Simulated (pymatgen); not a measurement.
# Diffraction lines of Mn₂V₂O₇

Mn₂V₂O₇ is monoclinic, space group C2/m (No. 12). This is a computed pattern, not a measured one: kinematic X-ray intensities for X-rays of 0.3542 Å from 1° to 10°, with B factors of 0.4 to 0.5 Å² and neutral spherical atoms. Lines under 0.5 % of the strongest are left out.

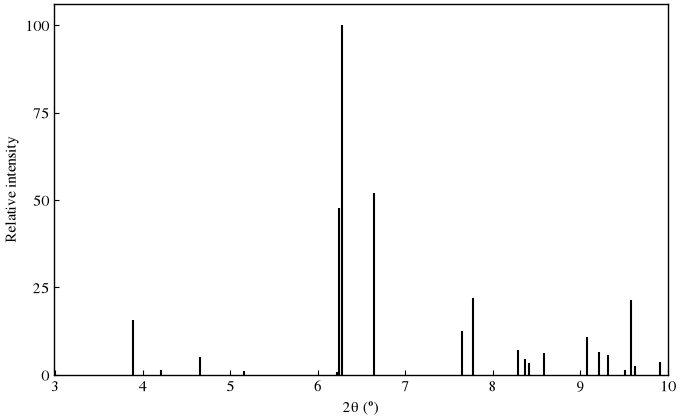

## Questions

1. What d belongs to the highest line, at 2θ = 6.28°?
2. Where would the line at 6.64° stand with Mo Kα radiation (0.71073 Å)?

## Answers

1. d = λ / (2 sin θ) = 0.3542 / (2 × sin 3.140°) = 3.233 Å; the planes are (021).
2. The spacing stays at 3.059 Å, so sin θ = 0.71073 / (2 × 3.059) = 0.1162 and 2θ = 13.3°.

The run (pymatgen, X-ray powder pattern, Mn2V2O7) took 1.1 s on 1 thread of AMD EPYC 9R45 (Zen 5), shared host.
